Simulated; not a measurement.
## Optical response of a layer of GeSe2 (model structure)

Aim: how much light one layer of GeSe2 (model structure) absorbs, and at which energies. The structure is a model built here, which may or may not match a known phase.

Method: DFT, PBE, plane-wave PAW, default files, scalar-relativistic, independent-particle optical response without local fields.

## 1. Starting point

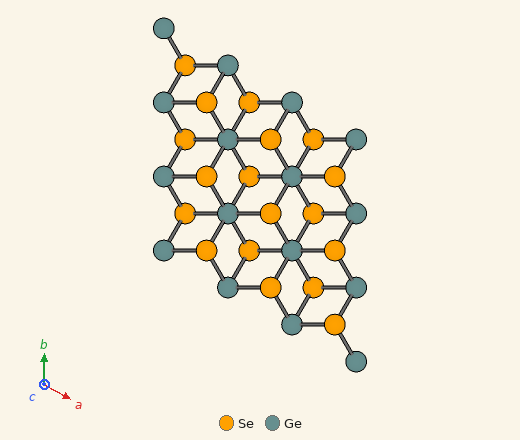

Start, viewed from above; selenium orange, germanium teal. 3×3×1 cells are drawn. Some periodic images of atoms are drawn too.

The cell holds 3 atoms: 2 Se and 1 Ge. Cell: a = 3.639 Å, b = 3.639 Å, c = 29.636 Å, α = 90.0°, β = 90.0°, γ = 120.0°. All Sn replaced by Ge in a single layer of SnSe2. Vacuum lies along c. The height across the vacuum is the one that the program set for its solve, not the one typed.

## 2. Relaxation

Spectra hang on bond lengths, so the cell is first brought to its minimum.

This step: DFT, PBE, plane-wave PAW, default files, scalar-relativistic, relaxation.

File input.yaml:

```yaml
crystal:
  lattice:
    - [3.63905251, 0.0, 0.0]
    - [-1.81952625, 3.15151191, 0.0]
    - [0.0, 0.0, 19.055728]
  atoms:
    - { symbol: Se, position: [0.33333333, 0.66666667, 0.42343883] }
    - { symbol: Se, position: [0.66666667, 0.33333333, 0.57656117] }
    - { symbol: Ge, position: [0.0, 0.0, 0.5] }
  periodic: [true, true, false]
kpoints:
  mp_grid: { grid: [8, 8, 1] }
scf:
  occupations: { method: fermi_dirac, width: 0.05 }
hamiltonian:
  xc: pbe
  pseudopotentials: { kind: paw }
output:
  forces: true
  stress: true
relax:
  f_tol: 0.02
  max_steps: 50
  cell: {}
```

Run with:

```console
$ dft run input.yaml --threads 4 --pin off --max-ram 8192MiB --backend cpu --events-out ev --progress --plain --runs-dir out
```

Numbers of over 12 decimals in the logs are rounded to 6 here.

Output:

```text
Warning: crystal.periodic: the lattice vector that does not repeat stood 0.000° off the slab's normal, 19.056 Å along it as the deck builds it. The run solves the slab on a vector along the normal, 29.636 Å long, with every atom where it was (on the deck's vector they left 16.14 Å outside them, and the widest stretch free of ions among them is 1.46 Å). A fractional position that the run reports is one of the run's ce [...]
crystal.periodic: the lattice vector that does not repeat stood 0.000° off the slab's normal, 19.056 Å along it as the deck builds it. The run solves the slab on a vector along the normal, 29.636 Å long, with every atom where it was (on the deck's vector they left 16.14 Å outside them, and the widest stretch free of ions among them is 1.46 Å). A fractional position that the run reports is one of the run's cell, which [...]
Engine: dft, aarch64-unknown-linux-gnu
Pseudopotentials: kind: paw
Pseudopotential: Se, paw, valence charge 16, recommended cutoff 420 eV (normal), Se.paw
Pseudopotential: Ge, paw, valence charge 14, recommended cutoff 420 eV (normal), Ge.paw
Functional definition: PBE
  parameter kappa = 0.804
  parameter beta = 0.066725
  exchange = pbe_x(kappa = kappa, mu = beta*pi^2/3)
  correlation = pbe_c(beta = beta)
Crystal: 3 atoms, lattice volume = 339.878 Å³
Basis set: ecut = 420 eV, 6543 PW (Γ), exchange–correlation on 50×50×400 points (8 copies of the dense FFT grid, shifted against one another)
Bands: 28, of which v1, the nominal top of the filled ones, is band 23 counted from 1 (22 counted from 0)
Symmetry: 12 space group operations
Space group: P-3m1 (ITA 164), of the structure as read, at distance tolerance 7.0e-5 Å
k-points: 10 of 64
Non-local potential: Se, projectors of the file, l = 0: 2, l = 1: 2, l = 2: 3, l = 3: 1
Non-local potential: Ge, projectors of the file, l = 0: 2, l = 1: 2, l = 2: 3, l = 3: 1
PAW form: soft (Blöchl's): semilocal exchange-correlation on the pseudo side does not see the compensation charge
PAW one-centre angular grid: Se, 590 points (default); XC on 64 Gauss nodes
PAW one-centre angular grid: Ge, 590 points (default); XC on 64 Gauss nodes
Initial density: superposition of atomic densities (neutral atoms: chi_scale 0, normalization atom), corrected by the library's trained network
Initial wavefunctions: pseudopotential atomic-orbital guess
Functional: x = pbe(κ = 0.804, μ = 0.219515), c = pbe(β = 0.066725)
SCF iter   1: F=—  HF=-15233.488752 eV  |F-HF|=—  |Δ(HF+E_count)|=         —  Δρ=1.04e-3  dr2=1.47e-2  ethr=1.77e-3  ⟨swp⟩=12.6  Hψ=1687  notcnv=0
preconditioner: auto → LDOS  [metal: Δε(μ)=0.110 eV  Ē_g=10.078 eV  σ=0.050 eV  W_gap=0.47  n_scr=18 (ndim 8)  ℏωp=8.1 eV  f_vac=0.776  D(μ)=1.02/eV (n_scr^D=6)  β→1.0]
SCF iter   2: F=—  HF=-15233.490390 eV  |F-HF|=—  |Δ(HF+E_count)|=   1.64e-3  Δρ=1.03e-3  dr2=1.64e-2  ethr=3.19e-5  ⟨swp⟩=4.5  Hψ=849  notcnv=0  defer=4
SCF iter   3: F=—  HF=-15233.486328 eV  |F-HF|=—  |Δ(HF+E_count)|=   4.06e-3  Δρ=1.46e-4  dr2=8.42e-5  ethr=3.19e-5  ⟨swp⟩=2.1  Hψ=379  notcnv=0  defer=4
SCF iter   4: F=—  HF=-15233.486295 eV  |F-HF|=—  |Δ(HF+E_count)|=   3.31e-5  Δρ=2.44e-5  dr2=2.36e-6  ethr=1.83e-7  ⟨swp⟩=3.9  Hψ=598  notcnv=0  defer=4
SCF iter   5: F=—  HF=-15233.486296 eV  |F-HF|=—  |Δ(HF+E_count)|=   1.29e-6  Δρ=1.07e-5  dr2=4.87e-7  ethr=5.14e-9  ⟨swp⟩=3.3  Hψ=606  notcnv=0  defer=4
SCF iter   6: F=-15233.486296 eV  HF=-15233.486296 eV  |F-HF|=7.00e-8  |Δ(HF+E_count)|=   6.33e-7  Δρ=2.45e-6  dr2=2.61e-8  ethr=2.17e-10  ⟨swp⟩=4.6  Hψ=1483  notcnv=0
SCF 1 converged in 6 iterations: F = -15233.486296 eV  dr2 = 2.61e-8
  greatest PAW one-centre occupation: 1.000 electrons in one spin orbital (limit 2), on the Se atom at site 1 (counted from 0), in its partial waves of l = 2
relax step   1: F+E_penalty+E_count = -15233.48629574 eV  Δ(F+E_penalty+E_count) = +0.000e0 eV  max|allowed force component| = 6.030e-1 eV/Å  Δτ_max = 0.0000 Å  P = +0.521 N/m  Ω = 339.878 Å³  fix = [c, alpha, beta]  reactions: c +0.000 N/m  (6 SCF iters, dr2 threshold 1.00e-7 eV, accepted)
Crystal: 3 atoms, lattice volume = 329.621 Å³
Basis set: ecut = 420 eV, 6321 PW (Γ), exchange–correlation on 50×50×400 points (8 copies of the dense FFT grid, shifted against one another)
Initial density: handed on by an earlier stage of this run
Initial wavefunctions: those handed on with the density
iter 1 solved again at ethr=7.61e-5 eV; its pass at ethr=3.10e-3 eV (dr2=3.50e-2 eV) is discarded
SCF iter   1: F=—  HF=-15233.469545 eV  |F-HF|=—  |Δ(HF+E_count)|=         —  Δρ=3.31e-3  dr2=3.62e-2  ethr=7.61e-5  ⟨swp⟩=2.9  Hψ=1710  notcnv=0
preconditioner: auto → LDOS  [metal: Δε(μ)=0.065 eV  Ē_g=9.767 eV  σ=0.050 eV  W_gap=0.31  n_scr=18 (ndim 8)  ℏωp=8.2 eV  f_vac=0.765  D(μ)=1.90/eV (n_scr^D=8)  β→1.0]
SCF iter   2: F=—  HF=-15233.461490 eV  |F-HF|=—  |Δ(HF+E_count)|=   8.06e-3  Δρ=1.32e-3  dr2=9.49e-3  ethr=7.61e-5  ⟨swp⟩=3.8  Hψ=651  notcnv=0
SCF iter   3: F=—  HF=-15233.459654 eV  |F-HF|=—  |Δ(HF+E_count)|=   1.84e-3  Δρ=3.18e-4  dr2=7.47e-4  ethr=2.06e-5  ⟨swp⟩=3.9  Hψ=642  notcnv=0
SCF iter   4: F=—  HF=-15233.459555 eV  |F-HF|=—  |Δ(HF+E_count)|=   9.96e-5  Δρ=8.99e-5  dr2=3.99e-5  ethr=1.62e-6  ⟨swp⟩=2.7  Hψ=531  notcnv=0
SCF iter   5: F=—  HF=-15233.459538 eV  |F-HF|=—  |Δ(HF+E_count)|=   1.65e-5  Δρ=2.83e-5  dr2=3.17e-6  ethr=8.68e-8  ⟨swp⟩=3.0  Hψ=505  notcnv=0
SCF iter   6: F=—  HF=-15233.459540 eV  |F-HF|=—  |Δ(HF+E_count)|=   1.63e-6  Δρ=1.43e-5  dr2=7.19e-7  ethr=6.90e-9  ⟨swp⟩=3.0  Hψ=495  notcnv=0
SCF iter   7: F=-15233.459540 eV  HF=-15233.459540 eV  |F-HF|=6.68e-8  |Δ(HF+E_count)|=   3.62e-7  Δρ=2.50e-6  dr2=2.31e-8  ethr=6.52e-10  ⟨swp⟩=6.0  Hψ=1131  notcnv=0
SCF 2 converged in 7 iterations: F = -15233.459540 eV  dr2 = 2.31e-8
relax step   2: F+E_penalty+E_count = -15233.45953958 eV  Δ(F+E_penalty+E_count) = +2.676e-2 eV  max|allowed force component| = 6.823e-1 eV/Å  Δτ_max = 0.1462 Å  P = +0.187 N/m  Ω = 329.621 Å³  energy of the carried Pulay correction = +2.662e-4 eV  fix = [c, alpha, beta]  (7 SCF iters, dr2 threshold 3.00e-7 eV, rejected (line search))
Crystal: 3 atoms, lattice volume = 336.626 Å³
Basis set: ecut = 420 eV, 6471 PW (Γ), exchange–correlation on 50×50×400 points (8 copies of the dense FFT grid, shifted against one another)
iter 1 solved again at ethr=2.46e-5 eV; its pass at ethr=3.10e-3 eV (dr2=1.13e-2 eV) is discarded
SCF iter   1: F=—  HF=-15233.524636 eV  |F-HF|=—  |Δ(HF+E_count)|=         —  Δρ=1.78e-3  dr2=1.04e-2  ethr=2.46e-5  ⟨swp⟩=2.7  Hψ=1776  notcnv=0
preconditioner: auto → LDOS  [insulator: Δε(μ)=0.261 eV  Ē_g=9.933 eV  σ=0.050 eV  W_gap=0.59  n_scr=18 (ndim 8)  ℏωp=8.1 eV  f_vac=0.773  D(μ)=1.29/eV (n_scr^D=6)  ε∞_Penn≈1.7  β→1.0]
SCF iter   2: F=—  HF=-15233.522528 eV  |F-HF|=—  |Δ(HF+E_count)|=   2.11e-3  Δρ=6.84e-4  dr2=2.97e-3  ethr=2.27e-5  ⟨swp⟩=3.6  Hψ=634  notcnv=0
SCF iter   3: F=—  HF=-15233.521847 eV  |F-HF|=—  |Δ(HF+E_count)|=   6.81e-4  Δρ=2.09e-4  dr2=5.33e-4  ethr=6.46e-6  ⟨swp⟩=3.9  Hψ=650  notcnv=0
SCF iter   4: F=—  HF=-15233.521748 eV  |F-HF|=—  |Δ(HF+E_count)|=   9.87e-5  Δρ=4.02e-5  dr2=6.41e-6  ethr=1.16e-6  ⟨swp⟩=2.9  Hψ=422  notcnv=0
SCF iter   5: F=—  HF=-15233.521725 eV  |F-HF|=—  |Δ(HF+E_count)|=   2.33e-5  Δρ=1.31e-5  dr2=9.85e-7  ethr=1.39e-8  ⟨swp⟩=3.3  Hψ=596  notcnv=0
SCF iter   6: F=—  HF=-15233.521712 eV  |F-HF|=—  |Δ(HF+E_count)|=   1.31e-5  Δρ=4.20e-6  dr2=6.53e-8  ethr=2.14e-9  ⟨swp⟩=3.8  Hψ=628  notcnv=0
SCF iter   7: F=—  HF=-15233.521712 eV  |F-HF|=—  |Δ(HF+E_count)|=   7.59e-8  Δρ=8.95e-7  dr2=2.11e-9  ethr=1.42e-10  ⟨swp⟩=3.3  Hψ=519  notcnv=0
SCF iter   8: F=—  HF=-15233.521712 eV  |F-HF|=—  |Δ(HF+E_count)|=   8.63e-9  Δρ=2.38e-7  dr2=9.69e-11  ethr=4.58e-12  ⟨swp⟩=3.6  Hψ=638  notcnv=0
SCF iter   9: F=-15233.521712 eV  HF=-15233.521712 eV  |F-HF|=6.62e-10  |Δ(HF+E_count)|=   2.73e-9  Δρ=5.54e-8  dr2=5.52e-12  ethr=1.00e-12  ⟨swp⟩=8.7  Hψ=1573  notcnv=0
SCF 3 converged in 9 iterations: F = -15233.521712 eV  dr2 = 5.52e-12
relax step   3: F+E_penalty+E_count = -15233.52171206 eV  Δ(F+E_penalty+E_count) = -3.542e-2 eV  max|allowed force component| = 2.910e-2 eV/Å  Δτ_max = 0.0651 Å  P = +0.024 N/m  Ω = 336.626 Å³  energy of the carried Pulay correction = +8.352e-5 eV  fix = [c, alpha, beta]  reactions: c +0.000 N/m  (9 SCF iters, accepted)
[...]
relax step   4: F+E_penalty+E_count = -15233.52181408 eV  Δ(F+E_penalty+E_count) = -1.020e-4 eV  max|allowed force component| = 8.216e-4 eV/Å  Δτ_max = 0.0034 Å  P = +0.013 N/m  Ω = 336.992 Å³  energy of the carried Pulay correction = +7.407e-5 eV  fix = [c, alpha, beta]  reactions: c +0.000 N/m  (4 SCF iters, dr2 threshold 5.29e-8 eV, accepted)
Initial wavefunctions: pseudopotential atomic-orbital guess (no wavefunctions were taken with the density)
iter 1 solved again at ethr=6.38e-7 eV; its pass at ethr=3.10e-3 eV (dr2=2.94e-4 eV) is discarded
SCF iter   1: F=—  HF=-15233.521792 eV  |F-HF|=—  |Δ(HF+E_count)|=         —  Δρ=2.74e-6  dr2=1.55e-8  ethr=6.38e-7  ⟨swp⟩=5.3  Hψ=2542  notcnv=0
eigensolver tolerance schedule: the retry pair's looser diagonalisation over-reported the residual by 18900.31 of it (diagonalisation noise at an unbounded share of the residual, at the tolerance the schedule requests for it); recorded, not acted on — ethr = c·dr2/N_el stays at c = 1.0e-1
preconditioner: auto → LDOS  [insulator: Δε(μ)=0.281 eV  Ē_g=9.942 eV  σ=0.050 eV  W_gap=0.62  n_scr=18 (ndim 8)  ℏωp=8.1 eV  f_vac=0.772  D(μ)=1.32/eV (n_scr^D=6)  ε∞_Penn≈1.7  β→1.0]
SCF iter   2: F=—  HF=-15233.521747 eV  |F-HF|=—  |Δ(HF+E_count)|=   4.52e-5  Δρ=2.06e-6  dr2=1.62e-8  ethr=3.38e-11  ⟨swp⟩=5.4  Hψ=915  notcnv=0
SCF iter   3: F=—  HF=-15233.521747 eV  |F-HF|=—  |Δ(HF+E_count)|=   8.87e-9  Δρ=4.87e-7  dr2=8.09e-10  ethr=3.38e-11  ⟨swp⟩=2.6  Hψ=526  notcnv=0
SCF iter   4: F=—  HF=-15233.521747 eV  |F-HF|=—  |Δ(HF+E_count)|=   2.45e-9  Δρ=1.18e-7  dr2=6.80e-11  ethr=1.76e-12  ⟨swp⟩=3.7  Hψ=639  notcnv=0
SCF iter   5: F=-15233.521747 eV  HF=-15233.521747 eV  |F-HF|=6.91e-11  |Δ(HF+E_count)|=   1.00e-9  Δρ=4.56e-8  dr2=1.36e-11  ethr=1.00e-12  ⟨swp⟩=8.5  Hψ=1560  notcnv=0
SCF 5 converged in 5 iterations: F = -15233.521747 eV  dr2 = 1.36e-11
relax step   5: F+E_penalty+E_count = -15233.52174651 eV  Δ(F+E_penalty+E_count) = +6.757e-5 eV  max|allowed force component| = 8.568e-4 eV/Å  Δτ_max = 0.0000 Å  P = +0.013 N/m  Ω = 336.992 Å³  fix = [c, alpha, beta]  reactions: c +0.000 N/m  stress off target by 1.28e-2 N/m on what of the cell is left free  SCF on the basis re-selected at this cell (its energy is not comparable with the rows above)  (5 SCF iters)
basis re-selected at this cell: Δ(F+E_penalty+E_count) = +6.757e-5 eV, ΔP = -0.001 N/m vs the last step (what re-selecting the basis moved, of the pressure what is left beyond the Pulay correction that the steps carried, after the strain that the cell walked since its last selection, with what the two solves' SCF thresholds leave and, on support functions, any second-order correction that the steps lacked; it is no m [...]
SCF converged after 5 iterations
Free energy (F): -15233.521747 eV
Harris-Foulkes:  -15233.521747 eV  (|F-HF|=6.91e-11)
Internal energy: -15233.511380 eV  (E = F + TS)
E sigma→0 (E₀):  -15233.516563 eV
Entropy (-TS):   -0.010366 eV (-3.455 meV/atom)
Fermi energy:    -5.594998 eV
--- Per-component energies (eV) ---
  E_band       = -1537.542385
  E_kinetic    = 346.894382
  E_local      = -105569.127087  (includes V_loc(G=0)·N_el)
  E_nonlocal   = -771.745367
  E_hartree    = 52296.600594
  E_xc         = -282.792433
  E_vxc        = -259.431426  (∫ρ·V_xc dr)
  E_paw        = -5843.875181  (= ΣΔE_a)
  E_vpaw       = 122.667179  (= ΣTr[D̂ρ^β])
  E_aug_tail   = -0.000843  (compensation charges beyond the density's cutoff)
  E_ewald      = 44590.534555
  E_smearing   = -0.010366  (= −TS)
  E_closure    = 0.000000  (closes the sum)
  Σ components = -15233.521747   (vs F -15233.521747, Δ=0.00e0)
--- Forces (eV/Å), atoms counted from 1 ---
  atom   1  Se     0.00000000    -0.00000000    -0.00085677
  atom   2  Se    -0.00000000     0.00000000     0.00085677
  atom   3  Ge    -0.00000000     0.00000000     0.00000000
  max |Σ_I F_I| component: 2.31e-18 eV/Å
--- 2D stress c σ (N/m, compression-positive) ---
        0.012825       0.000000       0.000000
       -0.000000       0.012825       0.000000
        0.000000       0.000000       0.000000
  P = ½ c Tr σ = 0.0128 N/m
--- Relaxed structure (4 steps of the walk, 3 accepted, 1 SCFs on fresh bases) ---
  F+E_penalty+E_count = -15233.52174651 eV   max|allowed force component| = 8.568e-4 eV/Å   (the final SCF, on the basis selected at the relaxed cell)
  cell:  # Å, volume = 336.9920 Å³
    - [3.623571, -2.874470551741472e-9, 0]
    - [-1.811786, 3.138105, 0]
    - [0, 0, 29.635715]
  atoms:
    - { symbol: Se, position: [0.333333, 0.666667, 0.270190] }
    - { symbol: Se, position: [0.666667, 0.333333, 0.372808] }
    - { symbol: Ge, position: [0, 0, 0.321499] }
```

The job ended after 9.4 s (4 threads of Arm Neoverse V1, shared host; peak memory 0.67 GiB).

With the open boundary the program solves in a cell lengthened to 29.6 Å along the normal; volumes below are of that cell.

Relaxation path:

```tsv
step	energy less that of the first step (eV)	largest force component (eV/Å)	volume (Å³)
1	0.0000	0.6030	339.88
2	0.0268	0.6823	329.62
3	-0.0354	0.0291	336.63
4	-0.0355	0.0008	336.99
5*	-0.0355	0.0009	336.99
```

Relaxation steps marked * repeat the geometry before them on a plane-wave basis chosen anew for their cell, so energy and pressure can jump there. Relaxation step 2 was tried and not accepted.

Forces are held to the 12 operations that the run works with; a distortion that breaks them can't arise in this run.

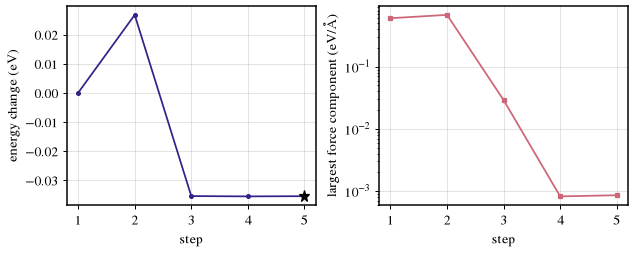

Energy and largest force along the relaxation. Stars mark steps on a basis chosen anew.

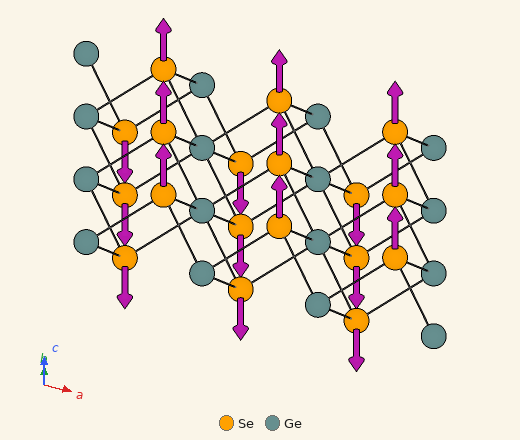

Displacements in the relaxation, exaggerated, measured against the changing cell; the longest in the cell stands for 0.06 Å. 3×3×1 cells are drawn. Some periodic images of atoms are drawn too.

```tsv
cell as run	before	after	change
a (Å)	3.639	3.624	-0.4 %
b (Å)	3.639	3.624	-0.4 %
```

The atoms that moved most (Å, along periodic axes as changes of fractional coordinates times the final cell, across vacuum about the mean position):

```tsv
atom	dx	dy	dz	length
Se1	0.000	0.000	-0.062	0.062
Se2	0.000	0.000	0.062	0.062
```

Final coordinates:

```xyz
3
Lattice="3.6236 0.0000 0.0000 -1.8118 3.1381 0.0000 0.0000 0.0000 29.6357" Properties=species:S:1:pos:R:3
Se    0.0000    2.0921    8.0073
Se    1.8118    1.0460   11.0484
Ge    0.0000    0.0000    9.5279
```

The relaxation ends with a largest force component of 8.6e-4 eV/Å.

(Continued in part 2 of 2.)

[Logs are printed without paths, hosts, clocks, repeated set-up lines and the standing remarks that a program may print on its own settings, such as how far it seeks lower states.]

[Hosts, paths, dates, database ids (printed as entryN), source tags and the programs' standing remarks are cut or masked in the printed files.]
